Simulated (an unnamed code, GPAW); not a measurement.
## Accuracy in the optics of VSeS (model structure)

How far do the settings move the optical read-outs of VSeS (model structure)? The structure is a model built here, which may or may not match a known phase. The cell is first relaxed with the unnamed code.

Method: DFT, revPBE, plane-wave PAW (GPAW data sets), scalar-relativistic, RPA, optical limit, in GPAW 26.7.0.

### 1. Set-up

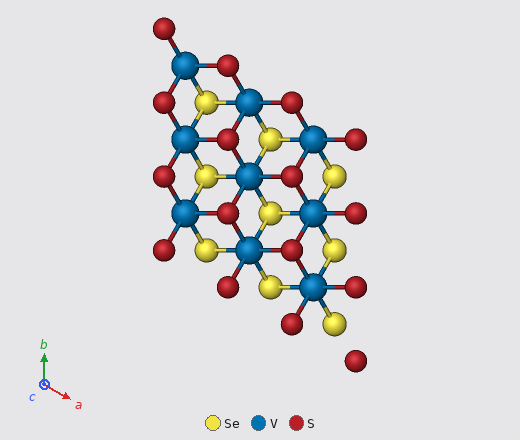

Start, viewed from above; selenium yellow, vanadium blue, sulfur red. 3×3×1 cells are drawn. Bonds to atoms that aren't drawn are left out. Some periodic images of atoms are drawn too.

The cell holds 3 atoms: 1 Se, 1 V and 1 S. Its edges and angles: a = 3.240 Å, b = 3.240 Å, c = 29.723 Å, α = 90.0°, β = 90.0°, γ = 120.0°. The Se of the upper face replaced by S in a single layer of VSe2. Vacuum lies along c. The height across the vacuum is the one that the program set for its solve, not the one typed.

### 2. Relaxation

The structure was built or cut out here, so it is relaxed before any spectrum is computed.

This step: DFT, revPBE, plane-wave PAW, default files, scalar-relativistic, relaxation (unnamed code).

Input file input.yaml:

```yaml
crystal:
  lattice:
    - [3.2397519065, -2.9e-09, 0.0]
    - [-1.6198759508, 2.8057074545, 0.0]
    - [0.0, 0.0, 19.067]
  atoms:
    - { symbol: Se, position: [0.6666666667, 0.3333333333, 0.42233584] }
    - { symbol: V, position: [0.3333333333, 0.6666666667, 0.5], spin: 2.0 }
    - { symbol: S, position: [0.0, 0.0, 0.57766416] }
  periodic: [true, true, false]
magnetization:
  spin_polarized: true
kpoints:
  mp_grid: { grid: [8, 8, 1] }
scf:
  occupations: { method: fermi_dirac, width: 0.05 }
hamiltonian:
  xc: revpbe
output:
  forces: true
  stress: true
  write_density: true
  write_potential: true
  elf: true
  volumetric_format: npy
relax:
  f_tol: 0.02
  max_steps: 50
  cell: {}
```

On the command line:

```bash
$ dft run input.yaml --threads 1 --pin off --max-ram 4096MiB --backend cpu --events-out ev --progress --plain --runs-dir out
```

Numbers of over 12 decimals in the logs are rounded to 6 here.

The log of the run:

```text
[...]
cell:  # Å, volume = 281.7773 Å³
    - [3.308562, -2.9253482613814468e-9, 0]
    - [-1.654281, 2.865299, 0]
    - [0, 0, 29.723290]
  atoms:
    - { symbol: Se, position: [0.666667, 0.333333, 0.268338] }
    - { symbol: V, position: [0.333333, 0.666667, 0.323580] }
    - { symbol: S, position: [-1.73031471426581e-19, 0, 0.370307] }
[key lines of the parts left out:]
SCF converged after 14 iterations
Magnetization: 0.7424 μB (17.8712 up, 17.1288 down)
Free energy (F): -9295.885155 eV
Fermi energy:    -5.111688 eV
P = ½ c Tr σ = 0.0169 N/m
```

Wall time 96 s (1 thread of Arm Neoverse V1, shared host); peak memory 0.54 GiB.

With the open boundary the program solves in a cell lengthened to 29.7 Å along the normal; volumes below are of that cell.

Relaxation path:

| step | energy less that of the first step (eV) | largest force component (eV/Å) | volume (Å³) |
| --- | --- | --- | --- |
| 1 | 0.0000 | 2.4067 | 270.18 |
| 2 | -0.1965 | 0.4728 | 274.32 |
| 3 | -0.2109 | 0.1046 | 280.73 |
| 4 | -0.2117 | 0.0250 | 281.29 |
| 5 | -0.2117 | 0.0052 | 281.78 |
| 6* | -0.2122 | 0.0052 | 281.78 |

Relaxation steps marked * repeat the geometry before them on a plane-wave basis chosen anew for their cell, so energy and pressure can jump there.

The run keeps the 6 symmetry operations that it works with, so distortions that break them were not tested.

```
cell as run  before  after  change
      a (Å)   3.240  3.309  +2.1 %
      b (Å)   3.240  3.309  +2.1 %
```

The atoms that moved most (Å, along periodic axes as changes of fractional coordinates times the final cell, across vacuum about the mean position):

| atom | dx | dy | dz | length |
| --- | --- | --- | --- | --- |
| V2 | 0.000 | 0.000 | 0.084 | 0.084 |
| Se1 | 0.000 | 0.000 | -0.077 | 0.077 |
| S3 | 0.000 | 0.000 | -0.008 | 0.008 |

Final coordinates:

```cif
data_structure
_symmetry_space_group_name_H-M 'P 1'
_symmetry_Int_Tables_number 1
_cell_length_a 3.3086
_cell_length_b 3.3086
_cell_length_c 29.7233
_cell_angle_alpha 90.000
_cell_angle_beta 90.000
_cell_angle_gamma 120.000
_cell_volume 281.78
loop_
_atom_site_label
_atom_site_type_symbol
_atom_site_fract_x
_atom_site_fract_y
_atom_site_fract_z
_atom_site_occupancy
Se1 Se 0.66667 0.33333 0.26834 1
V2 V 0.33333 0.66667 0.32358 1
S3 S 0.00000 0.00000 0.37031 1
```

The relaxation ends with a largest force component of 0.0052 eV/Å.

### 3. Ground state

First the ground state: is it a metal or has it a gap?

This step: DFT, revPBE, plane-wave PAW (GPAW data sets), scalar-relativistic, ground state (GPAW 26.7.0).

The cell differs from the one that the last finished run ended in (c 29.723 → 19.067 Å).

Input file gs.py:

```python
from ase import Atoms
from ase.dft.bandgap import bandgap
from gpaw import GPAW, PW, FermiDirac

atoms = Atoms(['Se', 'V', 'S'],
              cell=[[3.308561980416, -0.000000002893, 0.000000000000],
                    [-1.654280987702, 2.865298726483, 0.000000000000],
                    [0.000000000000, 0.000000000000, 19.067000000000]],
              scaled_positions=[[0.666666666667, 0.333333333333, 0.420520631300],
                                [0.333333333333, 0.666666666667, 0.506637298100],
                                [1.000000000000, 0.000000000000, 0.579479368700]],
              pbc=[True, True, False])
atoms.set_initial_magnetic_moments([0.0, 2.0, 0.0])
atoms.calc = GPAW(mode=PW(500), xc='revPBE', kpts={'size': (8, 8, 1), 'gamma': True},
                  occupations=FermiDirac(0.05), maxiter=150, txt='gs.txt')
print('energy (eV)', atoms.get_potential_energy())
print('Fermi level (eV)', atoms.calc.get_fermi_level())
print('valence electrons', atoms.calc.get_number_of_electrons())
print('gap (eV)', bandgap(atoms.calc, output=None)[0])
print('direct gap (eV)', bandgap(atoms.calc, direct=True, output=None)[0])
print('moments', atoms.get_magnetic_moments().round(3).tolist())
atoms.calc.write('gs.gpw')
```

On the command line:

```bash
$ OMP_NUM_THREADS=1 python gs.py
```

The log of the run:

```text
__  _  _
 | _ |_)|_||  |
 |__||  | ||/\| - 26.7.0

Versions:
  Python: 3.12.14
  ASE:    3.29.0
  Numpy:  2.5.5
  Scipy:  1.18.1
  Libxc:  7.0.0

Input parameters:
  mode=PW(ecut=500.0),
  kpts=MonkhorstPack(size=(8, 8, 1), gamma=True),
  maxiter=150,
  occupations=Occupations(name='fermi-dirac', width=0.05, fixmagmom=False),
  xc=XC(name='revPBE')

Diagonalizing LCAO Hamiltonian
Converting LCAO to pw mode

[...]
|         18 |         3.493 |     0.000 |         3.521 |     0.000 |
|        ... |               |           |               |           |
|         20 |         5.120 |     0.000 |         5.208 |     0.000 |

No gap
No difference between direct/indirect transitions
vacuum-level: 3.757  # V

--- standard output ---
energy (eV) -17.498058
Fermi level (eV) -1.367522
valence electrons 25.0
gap (eV) 0.0
direct gap (eV) 0.0
moments [-0.057, 0.769, -0.027]
[key lines of the parts left out:]
Converged in 15 steps
Free energy:     -17.502295
dipole moment: (-5.126703, -9.311333, -0.035445)  # |e|*Ang
```

Numbers from this step:

| Quantity | Value |
| --- | --- |
| energy | -17.50 eV |
| Fermi energy | -1.368 eV |
| electrons | 25 |
| site moments | -0.057, 0.769, -0.027 μB |

There are states at the Fermi level within the smearing, so the occupations stay smeared and the carriers get a Drude term.

### 4. Bands for the response

At the fixed density, many empty bands are solved on the mesh of the response, since the spectrum sums over them.

This step: DFT, revPBE, plane-wave PAW (GPAW data sets), scalar-relativistic, bands at fixed density (GPAW 26.7.0).

Input file nscf.py:

```python
from ase.dft.bandgap import bandgap
from gpaw import GPAW, FermiDirac

calc = GPAW('gs.gpw').fixed_density(kpts={'size': (30, 30, 1), 'gamma': True}, nbands=53, convergence={'bands': 47},
                                    occupations=FermiDirac(0.05), txt='nscf.txt')
print('gap (eV)', bandgap(calc, output=None)[0])
print('direct gap (eV)', bandgap(calc, direct=True, output=None)[0])
print('top band over the Fermi level (eV)', min(calc.get_eigenvalues(kpt=k)[46] for k in range(len(calc.get_ibz_k_points()))) - calc.get_fermi_level())
calc.write('full.gpw', mode='all')
```

On the command line:

```bash
$ OMP_NUM_THREADS=1 python nscf.py
```

The log of the run:

```text
Diagonalizing LCAO Hamiltonian
Converting LCAO to pw mode
convergence criteria:
- Maximum integral of absolute [eigenst]ate change: 4e-08 eV^2 / valence electron
maximum number of iterations: 150

SCF iterations
|iter     |      energy | eigst |  dens |  magmom |
|iter:   1||             | +3.50 |       |  +0.7524|
|iter:   2||             | +2.24 |       |  +0.7524|
|iter:   3||             | +1.50 |       |  +0.7524|
[...]
|iter:  14||             | -6.61 |       |  +0.7524|
|iter:  15||             | -7.04 |       |  +0.7524|
|iter:  16||             | -7.47c|       |  +0.7524|
SCF steps: 16
  __  _  _
 | _ |_)|_||  |
 |__||  | ||/\| - 26.7.0

Versions:
  Python: 3.12.14
  ASE:    3.29.0
  Numpy:  2.5.5
  Scipy:  1.18.1
  Libxc:  7.0.0

Input parameters:
  mode=PW(ecut=500.0),
  convergence={'bands': 47},
  gpts=array([ 18,  18, 100]),
  kpts=MonkhorstPack(size=(30, 30, 1), gamma=True),
  maxiter=150,
  nbands=53,
  occupations=Occupations(name='fermi-dirac', width=0.05, fixmagmom=False),
  parallel={},
  xc=XC(name='revPBE')

--- standard output ---
gap (eV) 0.0
direct gap (eV) 0.0
top band over the Fermi level (eV) 17.530830
```

### 5. Dielectric function, RPA

Transitions between filled and empty bands, summed over the zone, give the optical response, so mesh, band count and broadening shape it.

The induced potential is part of this response.

This step: DFT, revPBE, plane-wave PAW (GPAW data sets), scalar-relativistic, RPA, optical limit (GPAW 26.7.0).

Input file df.py:

```python
from gpaw.response.df import DielectricFunction

df = DielectricFunction('full.gpw', frequencies={'type': 'nonlinear', 'domega0': 0.03, 'omega2': 8},
                        ecut=50,
                        eta=0.05,
                        nbands=47,
                        truncation='2D',
                        rate=0.03,
                        txt='df.txt')
for direction in ['x', 'z']:
    df.get_polarizability(xc='RPA', direction=direction, filename=f'df_{direction}.csv')
```

On the command line:

```bash
$ OMP_NUM_THREADS=1 python df.py
```

The log of the run:

```text
Using integrator: PointIntegrator
NonLinearFrequencyDescriptor(from 0.000 to 88.070 eV, 529 points)
Nonperiodic BCs:  [False False  True]
Using integrator: PointIntegrator
NonLinearFrequencyDescriptor(from 0.000 to 88.070 eV, 529 points)
Nonperiodic BCs:  [False False  True]
Using integrator: PointIntegrator

Calculating chi0 body with:
    Ground state adapter containing:
    Number of spins: 2
    Number of kpoints: 900
    Number of irreducible kpoints: 91
    Number of completely occupied states: 10
    Number of partially occupied states: 15

[...]
Integral kind: spectral function wings

Calculating drude chi0 with:
    Number of frequency points:529
    Plasma frequency decay rate: 0.03 eV

    Ground state adapter containing:
    Number of spins: 2
    Number of kpoints: 900
    Number of irreducible kpoints: 91
    Number of completely occupied states: 10
    Number of partially occupied states: 15

Symmetries of q_c:
    Direct symmetries (Uq -> q): 6
    Indirect symmetries (TUq -> q): 6
In total 12 allowed symmetries.

91 groups of equivalent kpoints. 89.888889% reduction.

Integral kind: intraband
Plasma frequency:
[[1.6 +0.j 0.  -0.j 0.  +0.j]
 [0.  -0.j 1.6 +0.j 0.  -0.j]
 [0.  +0.j 0.  -0.j 0.01-0.j]]
```

The absorbance of the free sheet, E ∥ x has structure finer than the step of the table below, so its rows give means over 1 eV, whole bins alone (the curve runs from 0.305 to 17.5 eV). Peaks (eV: height): 1.2: 11.4, 2.7: 7.41, 3.8: 12.8, 9.3: 11.1, 10.4: 12.4, 13.0: 7.52.

Sum at mesh points, not converged in k. Absorbance of the free sheet, E ∥ x against photon energy; means over each step:

| photon energy (eV) | absorbance of the free sheet, E ∥ x (%) |
| --- | --- |
| 1 | 7.74 |
| 2 | 5.47 |
| 3 | 7.16 |
| 4 | 11.3 |
| 5 | 9.85 |
| 6 | 5.28 |
| 7 | 4.13 |
| 8 | 6.36 |
| 9 | 9.60 |
| 10 | 10.6 |
| 11 | 9.58 |
| 12 | 6.62 |
| 13 | 6.98 |
| 14 | 6.18 |
| 15 | 5.16 |
| 16 | 4.70 |

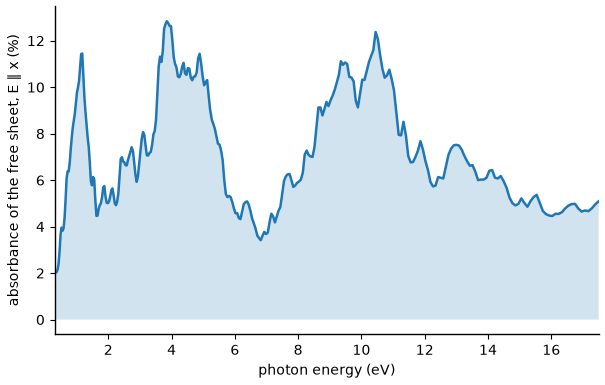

Absorbance of the free sheet, E ∥ x, plotted against photon energy.

### 6. Local-field cutoff, 100 eV

The size of the dielectric matrix is changed.

Input file df.py:

```python
from gpaw.response.df import DielectricFunction

df = DielectricFunction('full.gpw', frequencies={'type': 'nonlinear', 'domega0': 0.03, 'omega2': 8},
                        ecut=100,
                        eta=0.05,
                        nbands=47,
                        truncation='2D',
                        rate=0.03,
                        txt='df.txt')
for direction in ['z']:
    df.get_polarizability(xc='RPA', direction=direction, filename=f'df_{direction}.csv')
```

On the command line:

```bash
$ OMP_NUM_THREADS=1 python df.py
```

The log of the run:

```text
Using integrator: PointIntegrator
NonLinearFrequencyDescriptor(from 0.000 to 88.070 eV, 529 points)
Nonperiodic BCs:  [False False  True]
Using integrator: PointIntegrator
NonLinearFrequencyDescriptor(from 0.000 to 88.070 eV, 529 points)
Nonperiodic BCs:  [False False  True]
Using integrator: PointIntegrator

Calculating chi0 body with:
    Ground state adapter containing:
    Number of spins: 2
    Number of kpoints: 900
    Number of irreducible kpoints: 91
    Number of completely occupied states: 10
    Number of partially occupied states: 15

[...]
Integral kind: spectral function wings

Calculating drude chi0 with:
    Number of frequency points:529
    Plasma frequency decay rate: 0.03 eV

    Ground state adapter containing:
    Number of spins: 2
    Number of kpoints: 900
    Number of irreducible kpoints: 91
    Number of completely occupied states: 10
    Number of partially occupied states: 15

Symmetries of q_c:
    Direct symmetries (Uq -> q): 6
    Indirect symmetries (TUq -> q): 6
In total 12 allowed symmetries.

91 groups of equivalent kpoints. 89.888889% reduction.

Integral kind: intraband
Plasma frequency:
[[1.6 +0.j 0.  -0.j 0.  +0.j]
 [0.  -0.j 1.6 +0.j 0.  -0.j]
 [0.  +0.j 0.  -0.j 0.01-0.j]]
```

The Im polarisability per area has structure finer than the step of the table below, so its rows give means over 1 eV, whole bins alone (the curve runs from 0.305 to 17.5 eV). Peaks (eV: height): base run 7.6: 0.108, 12.3: 0.210, 17.1: 0.372; local-field cutoff, 100 eV 7.6: 0.106, 12.3: 0.209, 17.1: 0.376.

The runs together. Im polarisability per area against photon energy; means over each step:

```
photon energy (eV)  base run (Å)  local-field cutoff, 100 eV (Å)
                 1       0.00406                         0.00407
                 2       0.00321                         0.00313
                 3       0.00778                         0.00775
                 4       0.00667                         0.00678
                 5        0.0119                          0.0120
                 6        0.0311                          0.0310
                 7        0.0752                          0.0744
                 8        0.0985                          0.0974
                 9        0.0724                          0.0732
                10        0.0871                          0.0851
                11         0.117                           0.117
                12         0.161                           0.159
                13         0.191                           0.194
                14         0.158                           0.164
                15         0.183                           0.184
                16         0.251                           0.252
```

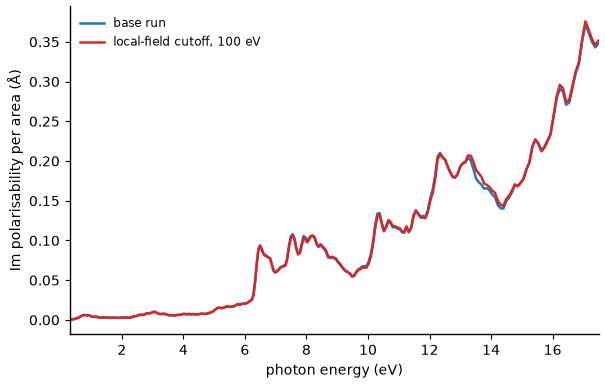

Im polarisability per area, plotted against photon energy.

### 7. Carrier damping, 0.4 eV

The carriers' scattering rate is a typed number in the Drude term.

Input file df.py:

```python
from gpaw.response.df import DielectricFunction

df = DielectricFunction('full.gpw', frequencies={'type': 'nonlinear', 'domega0': 0.03, 'omega2': 8},
                        ecut=50,
                        eta=0.05,
                        nbands=47,
                        truncation='2D',
                        rate=0.4,
                        txt='df.txt')
for direction in ['x']:
    df.get_polarizability(xc='RPA', direction=direction, filename=f'df_{direction}.csv')
```

On the command line:

```bash
$ OMP_NUM_THREADS=1 python df.py
```

The log of the run:

```text
Using integrator: PointIntegrator
NonLinearFrequencyDescriptor(from 0.000 to 88.070 eV, 529 points)
Nonperiodic BCs:  [False False  True]
Using integrator: PointIntegrator
NonLinearFrequencyDescriptor(from 0.000 to 88.070 eV, 529 points)
Nonperiodic BCs:  [False False  True]
Using integrator: PointIntegrator

Calculating chi0 body with:
    Ground state adapter containing:
    Number of spins: 2
    Number of kpoints: 900
    Number of irreducible kpoints: 91
    Number of completely occupied states: 10
    Number of partially occupied states: 15

[...]
Integral kind: spectral function wings

Calculating drude chi0 with:
    Number of frequency points:529
    Plasma frequency decay rate: 0.4 eV

    Ground state adapter containing:
    Number of spins: 2
    Number of kpoints: 900
    Number of irreducible kpoints: 91
    Number of completely occupied states: 10
    Number of partially occupied states: 15

Symmetries of q_c:
    Direct symmetries (Uq -> q): 6
    Indirect symmetries (TUq -> q): 6
In total 12 allowed symmetries.

91 groups of equivalent kpoints. 89.888889% reduction.

Integral kind: intraband
Plasma frequency:
[[1.6 +0.j 0.  -0.j 0.  +0.j]
 [0.  -0.j 1.6 +0.j 0.  -0.j]
 [0.  +0.j 0.  -0.j 0.01-0.j]]
```

The runs together. The absorbance of the free sheet by photon energy; read off at these points:

```csv
photon energy (eV),base run (%),"carrier damping, 0.4 eV (%)"
1.0,9.62,-
1.2,10.8,-
2.0,5.03,5.41
3.0,7.01,7.18
3.8,12.7,12.8
4.0,12.4,12.4
5.0,10.3,10.4
6.0,4.66,4.71
7.0,3.70,3.73
8.0,5.91,5.94
9.0,9.34,9.36
9.3,10.7,10.7
10.0,10.1,10.1
10.4,11.9,11.9
11.0,10.1,10.1
12.0,6.96,6.97
13.0,7.52,7.53
14.0,6.27,6.28
15.0,5.08,5.09
16.0,4.46,4.47
17.0,4.67,4.67
```

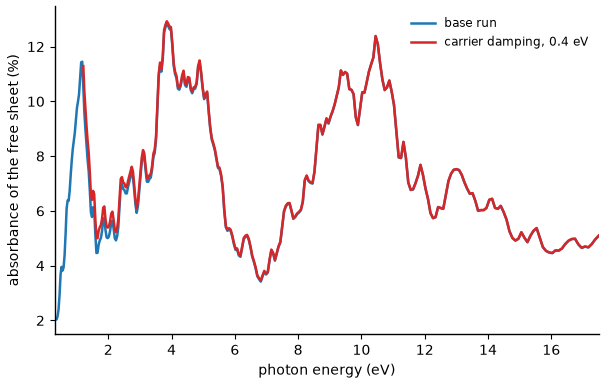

Absorbance of the free sheet against photon energy.

[end of part 1 of 2]

[Machine, clock and banner lines and Python warnings are left out of the logs.]

[Logs are printed without paths, hosts, clocks, repeated set-up lines and the standing remarks that a program may print on its own settings, such as how far it seeks lower states.]

[Hosts, paths, dates, database ids (printed as entryN), source tags and the programs' standing remarks are cut or masked in the printed files.]
